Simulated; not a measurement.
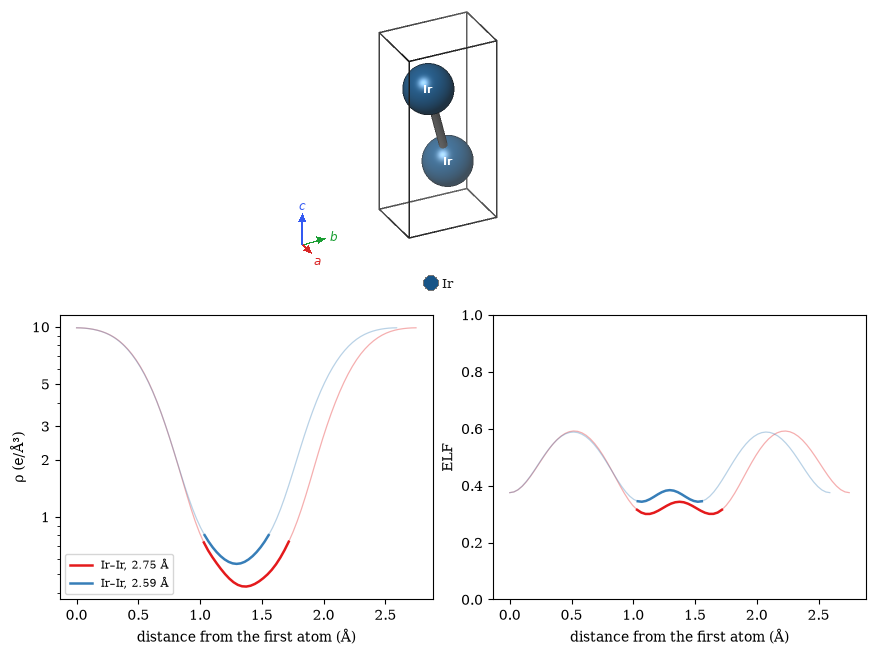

Figure 1: Ir. Valence pseudo-density and electron localisation function along straight lines between neighbouring atoms. Thin, pale parts lie inside the atomic spheres. The structure is drawn too.

Space group P6₃/mmc; a structure from a database of computed crystals, not necessarily the ambient phase; computed pressure about 40 GPa in this cell; computed without spin polarisation; PAW files of the earlier set (soft_1).

All numbers below come from DFT PBE, scalar-relativistic, plane waves, PAW.

Core electrons are frozen (PAW), and the valence fields are smoothed inside the atomic spheres.

Input file:

```
crystal:
  lattice:
    - [2.7478111495, 0.0, 0.0]
    - [-1.3739055747, 2.3796742603, 0.0]
    - [0.0, 0.0, 4.0967]
  atoms:
    - { symbol: Ir, position: [0.6666666667, 0.3333333333, 0.75] }
    - { symbol: Ir, position: [0.3333333333, 0.6666666667, 0.25] }
basis:
  ecutwfc: 420
kpoints:
  mp_grid: { grid: [18, 18, 10] }
hamiltonian:
  xc: pbe
  pseudopotentials: { kind: paw, paw: { folder: soft_1 } }
scf:
  occupations: { method: gaussian, width: 0.15 }
output:
  forces: true
  stress: true
  eigenvalues: true
  write_density: true
  write_potential: true
  elf: true
  volumetric_format: npy
```

Run with:

```sh
dft run input.yaml --threads 1 --pin off --max-ram 2048MiB --backend cpu --events-out ev --progress --plain --runs-dir out
```

Below, planes, directions and counts refer to the conventional cell (a = 2.75 Å, b = 2.75 Å, c = 4.10 Å, α = 90.00°, β = 90.00°, γ = 120.00°).

What can be read from the curves?

Answer. Ir–Ir (2.75 Å): ρ at the midpoint is about 0.43 e/Å³; the ELF is about 0.35 at the midpoint.
Ir–Ir (2.59 Å): ρ at the midpoint is about 0.57 e/Å³; the ELF is about 0.40 at the midpoint.

Timing: a run of the PBE single point behind this (2 atoms in its input) took 13 s of wall time on one thread of Arm Neoverse N1, with a peak memory of 0.36 GiB. The host was shared, so the time is rough. The program was a development build.
